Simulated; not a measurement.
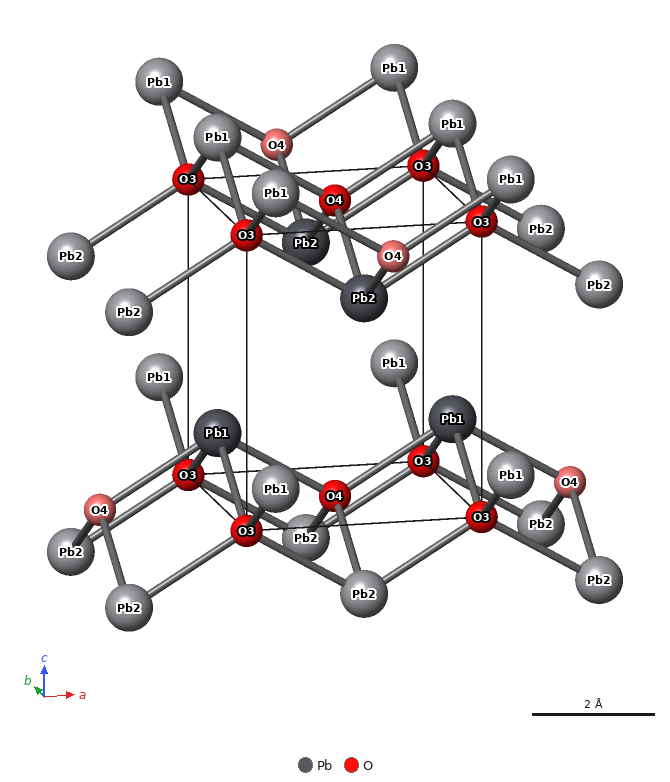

*The structure as given in the input (ball-and-stick view of the cell of the calculation, seen slightly off an axis; neighbours outside the cell are drawn fainter; atoms are numbered from 1 in the order of the input). An atom can appear more than once, as a periodic image.*

**PbO: Wannier-function calculation**

PbO (P4/nmm, 4 atoms in the cell), computed with maximally localised Wannier functions of PBE bands, plane waves, PAW, no spin polarisation.

The structure derives from an entry of the Crystallography Open Database. The geometry comes from this level: r2scan-rvv10. It belongs to a series of runs on one base structure; here: anion s p. Figures and captions count atoms from 1; the log counts them from 0 in places.

## The input
```yaml
crystal:
  lattice:
    - [3.9804038992, 0.0, 0.0]
    - [0.0, 3.9804038992, 0.0]
    - [0.0, 0.0, 5.0009130541]
  atoms:
    - { symbol: Pb, position: [0.0, 0.5, 0.2366325577] }
    - { symbol: Pb, position: [0.5, 0.0, 0.7633674423] }
    - { symbol: O, position: [0.0, 0.0, 0.0] }
    - { symbol: O, position: [0.5, 0.5, 0.0] }
kpoints:
  mp_grid: { grid: [6, 6, 4] }
  band_path:
    path:
      - [[0.0, 0.0, 0.0], [-1.078848030136e-51, 0.5, 0.0], [0.5, 0.5, 0.0], [0.0, 0.0, 0.0], [0.0, 0.0, 0.5], [-1.078848030136e-51, 0.5, 0.5], [0.5, 0.5, 0.5], [0.0, 0.0, 0.5]]
      - [[-1.078848030136e-51, 0.5, 0.0], [-1.078848030136e-51, 0.5, 0.5]]
      - [[0.5, 0.5, 0.0], [0.5, 0.5, 0.5]]
    npoints: 10
hamiltonian:
  xc: pbe
scf:
  occupations: { method: fixed }
  n_extra_bands: 6
output:
  forces: false
  stress: false
  eigenvalues: true
  wannier:
    kmesh: [4, 4, 4]
    projections: [{ species: O, l: s, shell: 2 }, { species: O, l: p, shell: 2 }]
    minimise: true
    write_hr: true
    conv_tol: 1.0e-08
    max_iter: 3000
```

## File wannier.win
```
! dft wannier90 interface
! projections by site (counted from 0) and shell: 2 2S, 3 2S, 2 2P, 3 2P
! states of the run's bands (counted from 1): 1-2, combinations of 13-20
! their least projectability: 0.5396
num_bands = 8
num_wann  = 8
num_iter  = 2000
conv_tol = 1e-8
conv_window = 5
guiding_centres = true
write_hr = true

begin unit_cell_cart
Ang
             3.9804038992                      0.0                      0.0
                      0.0             3.9804038992                      0.0
                      0.0                      0.0             5.0009130541
end unit_cell_cart

begin atoms_frac
Pb                       0.0                      0.5             0.2366325577
Pb                       0.5                      0.0             0.7633674423
O                        0.0                      0.0                      0.0
O                        0.5                      0.5                      0.0
end atoms_frac

mp_grid = 4 4 4
```

Run as:
```bash
dft run input.yaml --threads 4 --pin off --max-ram 3686MiB --backend cpu --events-out ev --progress --plain --runs-dir out
```

## Log
```
scf.n_extra_bands = 6 over 20 filled bands (N_el = 40.0): the run solves 26 bands
Engine: dft, aarch64-unknown-linux-gnu
Pseudopotentials: kind: paw
Pseudopotential: Pb, paw, valence charge 14, recommended cutoff 420 eV (normal), Pb.paw
Pseudopotential: O, paw, valence charge 6, recommended cutoff 420 eV (normal), O.paw
Functional definition: PBE
  parameter kappa = 0.804
  parameter beta = 0.06672455060314922
  exchange = pbe_x(kappa = kappa, mu = beta*pi^2/3)
  correlation = pbe_c(beta = beta)
Crystal: 4 atoms, lattice volume = 79.233 Å³
Basis set: ecut = 420 eV, 1569 PW (Γ)
Bands: 26, of which v1, the nominal top of the filled ones, is band 20 counted from 1 (19 counted from 0)
Symmetry: 16 space group operations
Space group: P4/nmm (ITA 129), of the structure as read, at distance tolerance 4.3e-5 Å
k-points: 30 of 144
Non-local potential: Pb, projectors of the file, l = 0: 2, l = 1: 2, l = 2: 2, l = 3: 2
Non-local potential: O, projectors of the file, l = 0: 2, l = 1: 2, l = 2: 1
PAW form: soft (Blöchl's): semilocal exchange-correlation on the pseudo side does not see the compensation charge
PAW one-centre angular grid: Pb, 590 points (default); XC on 64 Gauss nodes
PAW one-centre angular grid: O, 110 points (default); XC on 64 Gauss nodes
Initial density: superposition of atomic densities (neutral atoms: chi_scale 0, normalization atom), corrected by the library's trained network
Initial wavefunctions: pseudopotential atomic-orbital guess
Functional: x = pbe(κ = 0.804, μ = 0.2195149727645171), c = pbe(β = 0.06672455060314922)
SCF iter   1: F=—  HF=-24947.050908 eV  |F-HF|=—  |Δ(HF+E_count)|=         —  Δρ=1.62e-3  dr2=1.63e-3  ethr=1.77e-3  ⟨swp⟩=5.1  Hψ=2886  notcnv=0  defer=113
preconditioner: auto → Resta (q_TF=auto, 2.435 Å⁻¹)  ε∞=3.6  [insulator: Δε(μ)=1.221 eV  Ē_g=16.376 eV  n_scr=18 (ndim 8)  ℏωp=26.4 eV  f_vac=0.035  ε∞_Penn≈3.6]
SCF iter   2: F=—  HF=-24947.052098 eV  |F-HF|=—  |Δ(HF+E_count)|=   1.19e-3  Δρ=7.69e-4  dr2=2.35e-4  ethr=4.07e-6  ⟨swp⟩=2.8  Hψ=1752  notcnv=0  defer=118
SCF iter   3: F=—  HF=-24947.052265 eV  |F-HF|=—  |Δ(HF+E_count)|=   1.67e-4  Δρ=2.90e-4  dr2=4.65e-5  ethr=5.87e-7  ⟨swp⟩=2.1  Hψ=1247  notcnv=0  defer=118
SCF iter   4: F=—  HF=-24947.052287 eV  |F-HF|=—  |Δ(HF+E_count)|=   2.21e-5  Δρ=1.18e-4  dr2=7.25e-6  ethr=1.16e-7  ⟨swp⟩=2.0  Hψ=956  notcnv=0  defer=115
SCF iter   5: F=—  HF=-24947.052290 eV  |F-HF|=—  |Δ(HF+E_count)|=   3.15e-6  Δρ=2.20e-5  dr2=4.55e-7  ethr=1.81e-8  ⟨swp⟩=2.0  Hψ=963  notcnv=0  defer=115
SCF iter   6: F=-24947.052290 eV  HF=-24947.052290 eV  |F-HF|=4.20e-8  |Δ(HF+E_count)|=   5.16e-7  Δρ=5.59e-6  dr2=3.60e-8  ethr=2.50e-10  ⟨swp⟩=9.5  Hψ=3517  notcnv=0
SCF 1 converged in 6 iterations: F = -24947.052290 eV  dr2 = 3.60e-8
  greatest PAW one-centre occupation: 0.983 electrons in one spin orbital (limit 2), on the Pb atom at site 1 (counted from 0), in its partial waves of l = 2
NSCF: frozen V_eff on 93 k-points
NSCF: frozen V_eff on 22 k-points
the Wannier pass solved 22 of the 64 points of its mesh, and has the states at the others by symmetry: states obtained by the crystal's operations at points that were solved too leave a residual of 1.82e-13 eV (read by the count's bands and the next), within 6.67e-6 eV
SCF converged after 6 iterations
Free energy (F): -24947.052290 eV
Harris-Foulkes:  -24947.052290 eV  (|F-HF|=4.20e-8)
Internal energy: -24947.052290 eV  (E = F + TS)
E sigma→0 (E₀):  -24947.052290 eV
Fermi energy:    8.584636 eV
--- Per-component energies (eV) ---
  E_band       = -101.802112
  E_kinetic    = 928.938585
  E_local      = -3109.891523  (includes V_loc(G=0)·N_el)
  E_nonlocal   = 798.458077
  E_hartree    = 1238.676341
  E_xc         = -588.864842
  E_vxc        = -452.979662  (∫ρ·V_xc dr)
  E_paw        = -21129.308004  (= ΣΔE_a)
  E_vpaw       = -743.677286  (= ΣTr[D̂ρ^β])
  E_aug_tail   = 0.004816  (compensation charges beyond the density's cutoff)
  E_ewald      = -3085.065741
  E_smearing   = -0.000000  (= −TS)
  E_closure    = -0.000000  (closes the sum)
  Σ components = -24947.052290   (vs F -24947.052290, Δ=0.00e0)
--- Band table (eV; the first three rows and the last of 30) ---
  k-point 0: bands = ["-9.8229", "-9.2937", "-7.4411", "-7.4411", "-7.3777", "-7.3624", "-7.2842", "-7.2096", "-7.2096", "-7.2061", "-7.1821", "-5.8385", "1.4290", "1.9139", "4.2998", "4.2998", "6.8755", "6.9064", "6.9064", "8.5846", "10.9939", "14.1162", "14.2343", "14.2343", "15.2483", "15.2483"]
  k-point 1: bands = ["-9.8107", "-9.2856", "-7.4176", "-7.4176", "-7.3793", "-7.3549", "-7.2719", "-7.2378", "-7.2378", "-7.2145", "-7.1947", "-5.8311", "0.4212", "3.2922", "4.3788", "4.3788", "6.8547", "6.8941", "6.8941", "8.2415", "10.6563", "13.1698", "13.1698", "13.5812", "16.3802", "16.5307"]
  k-point 2: bands = ["-9.7984", "-9.2775", "-7.3962", "-7.3828", "-7.3828", "-7.3272", "-7.2772", "-7.2772", "-7.2527", "-7.2274", "-7.2139", "-5.8239", "-0.0306", "4.2652", "4.4620", "4.4620", "6.8345", "6.8789", "6.8789", "7.6520", "10.5788", "12.6062", "12.6062", "12.8392", "17.3335", "17.3335"]
  k-point 29: bands = ["-9.4513", "-9.4513", "-7.3103", "-7.3103", "-7.2719", "-7.2719", "-7.2497", "-7.2497", "-7.2297", "-7.2297", "-6.3470", "-6.3470", "0.4302", "0.4302", "4.6997", "4.6997", "6.3517", "6.3517", "7.5314", "7.5314", "12.0601", "12.0601", "13.3706", "13.3706", "14.3565", "14.3565"]
Wannier search: line search 1 of at most 3000: gauge-dependent spread (as the search counts it) 1.2184038 Å², largest recent change 9.2e-2 Å² and fall left 4.8e-5 Å² against conv_tol 1.0e-8 Å², 0 stops escaped
```

## File wannier.spreads.toml
```
omega_i_ang2 = 12.44599585374769
omega_d_ang2 = 0.009507158990311638
omega_od_ang2 = 0.3941204934496718
omega_total_ang2 = 12.849623506187672
least_projectability = 0.539554417875485
b_vectors_match_mmn = true
n_iter = 19
converged = true
rejected_fitted_steps = 0

[[wannier]]
r = [1.7072624217003758, 1.9902019499104049, 0.21476647572345403]
spread = 1.6062029377753797

[[wannier]]
r = [1.9902019492510126, 1.7072624219215806, -0.21476647604425964]
spread = 1.6062029379007274

[[wannier]]
r = [-0.000000000019500233526246088, -0.28293952779508486, 0.214766475780017]
spread = 1.6062029379621219

[[wannier]]
r = [-0.2829395277563853, -0.00000000004622779670665723, -0.21476647572340407]
spread = 1.6062029381933405

[[wannier]]
r = [2.2731414775360728, 1.9902019492557157, 0.214766475430383]
spread = 1.6062029384171534

[[wannier]]
r = [0.2829395278439412, 0.00000000003118173070266366, -0.21476647535816104]
spread = 1.6062029385048309

[[wannier]]
r = [-0.00000000009085002877277862, 0.2829395278806043, 0.21476647536633142]
spread = 1.6062029386318202

[[wannier]]
r = [1.9902019498433083, 2.2731414774129184, -0.21476647510753893]
spread = 1.6062029388022925

[[curvature_check]]
after_line_search = 8
omega_tilde_before_ang2 = 1.2183225622033331
krylov_steps = 60
lowest_ritz_value_ang2 = -0.4940766812168539
residual_ang2 = 6.919027794365592e-19
settled = true
first_negative_step = 2
curvature_along_ang2 = -0.536071120122525
angle_rad = 1.5707963267948966
omega_tilde_after_ang2 = 0.6753261879959345
outcome = "escaped"

[[curvature_check]]
after_line_search = 19
omega_tilde_before_ang2 = 0.40362765243998344
krylov_steps = 26
lowest_ritz_value_ang2 = 0.40497563562820765
residual_ang2 = 5.080197289473711e-9
settled = true
outcome = "no-negative-curvature"
```

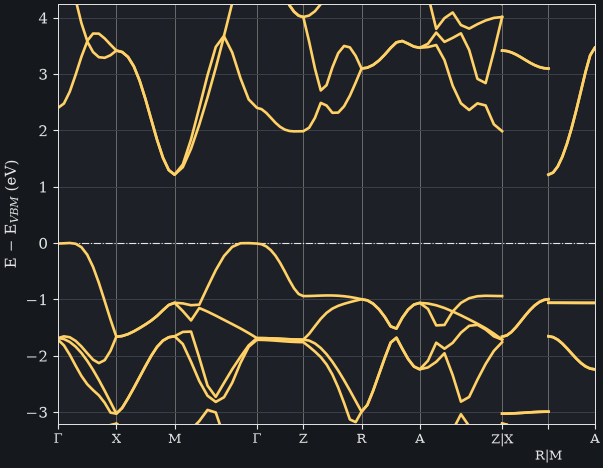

*Band structure along Γ–X–M–Γ–Z–R–A–Z|X–R|M–A, with energies from the valence-band top.*

There is a gap of 1.21 eV on this path, indirect, from between Γ and X to M.

## Summary

```tsv
quantity	value
outcome	converged
space group (tolerance 0.01 Å)	P4/nmm (129)
electrons treated	40
free energy	−24947.0523 eV
total spread of the Wannier functions	12.850 Å²
Fermi energy	8.585 eV
gap on the k-point mesh	1.22 eV
hardware	4 threads of Arm Neoverse V1, 24 GiB of memory available, shared host
wall time	3.4 s (CPU time 12 s)
peak memory	0.36 GiB
```

## Notes

Spin–orbit coupling is left out, which matters for Pb.
